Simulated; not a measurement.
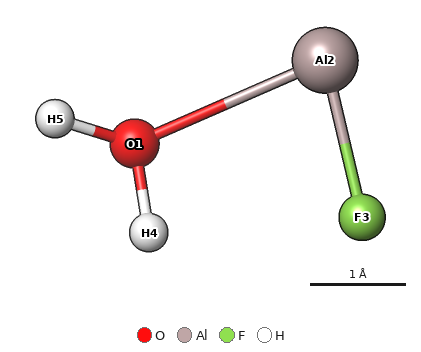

The structure (ball-and-stick view, seen at a tilt; atoms are numbered from 1 in the order of the input). Sticks mark near contacts. Bond lengths as drawn: Al–F 1.70 Å, Al–O 2.23 Å and H–O 0.96 to 0.97 Å.

# Single-point calculation of AlH₂OF

The run: single-point calculation of AlH₂OF. Method and program: RKS wB97M-V/def2-TZVPP.

The geometry comes from this level: PBE0-D4/def2-TZVP.

## Input file
```yaml
crystal:
  periodic: [false, false, false]
  atoms:
    - {symbol: O, position_ang: [-0.894868, 0.655424, -0.603411]}
    - {symbol: Al, position_ang: [1.031524, -0.082130, 0.248523]}
    - {symbol: F, position_ang: [-0.000628, -1.352903, 0.701341]}
    - {symbol: H, position_ang: [-1.533322, 0.050217, -0.203433]}
    - {symbol: H, position_ang: [-1.241482, 1.551597, -0.548569]}
basis:
  gaussian: {orbitals: def2-TZVPP}
hamiltonian: {xc: {name: wB97M-V}}
```

Run as:
```bash
dft run in.yaml --threads 2 --pin off --events-out ev --progress --plain --max-ram 4352MiB
```

## Log
```
Functional definition: wB97M-V
  name "wB97M-V"
  cite "Mardirossian & Head-Gordon, J. Chem. Phys. 144, 214110 (2016) doi:10.1063/1.4952647"
  cite "Becke, J. Chem. Phys. 107, 8554 (1997) doi:10.1063/1.475007"
  cite "Vydrov & Van Voorhis, J. Chem. Phys. 133, 244103 (2010) doi:10.1063/1.3521275"
  # Of w^i u^j: cxij and so on, Table III.
  parameter omega = 0.3/bohr
  parameter cx = 0.15
  parameter cx01 = 1.007
  parameter cx10 = 0.259
  parameter css00 = 0.443
  parameter css04 = -1.437
  parameter css10 = -4.535
  parameter css20 = -3.390
  parameter css43 = 4.278
  parameter cos00 = 1.000
  parameter cos10 = 1.358
  parameter cos20 = 2.924
  parameter cos21 = -8.812
  parameter cos60 = -1.390
  parameter cos61 = 9.142
  parameter b = 6.0
  parameter c = 0.01
  gx(w, u) = 1 - cx + cx01*u + cx10*w
  gss(w, u) = css00 + css04*u^4 + css10*w + css20*w^2 + css43*w^4*u^3
  gos(w, u) = cos00 + cos10*w + (cos20 + cos21*u)*w^2 + (cos60 + cos61*u)*w^6
  exchange = spin_sum(e_x_unif_sr(omega)*gx(b97_w, b97_u_x)) + cx*exact_x_sr(omega) + exact_x_lr(omega)
  correlation = spin_sum(e_c_pw_mod_same_spin*gss(b97_w, b97_u_same))
      + integral(e_c_pw_mod_opposite_spin*gos(b97_w_opposite, b97_u_opposite)) + vv10(b, c)
697 factors; their error is unknown
159 factors; integrals over basis functions are off by at most 2.7e-5 eV
mean field evaluation 1: about -11391.0559 eV, gradient 5.6e1 eV
mean field evaluation 2: about -11389.6747 eV, gradient 6.9e1 eV
mean field evaluation 4: about -11396.1231 eV, gradient 2.4e0 eV
mean field evaluation 8: about -11396.1474 eV, gradient 2.8e-2 eV
mean field -11396.14743186 eV, -418.8006935347 hartree, gradient 7.2e-5 eV, S^2 0.000000; 0 other end points of the search recorded, 0 dependent functions left out
reference -11396.14746902 eV, -418.8006949002 hartree; 16, 16 occupied and 116, 116 virtual orbitals, 697 factors
Total energy: -11396.14746902 eV, -418.8006949002 hartree
```

## Results in brief

| quantity | value |
| --- | --- |
| outcome | converged |
| total energy | −11396.1475 eV |
| SCF solution under orbital rotations | stable |
| hardware | 2 threads of Arm Neoverse V1, 95 GiB of memory available, shared host |
| wall time | 3.9 s (CPU time 7.4 s) |
| peak memory | 0.25 GiB |
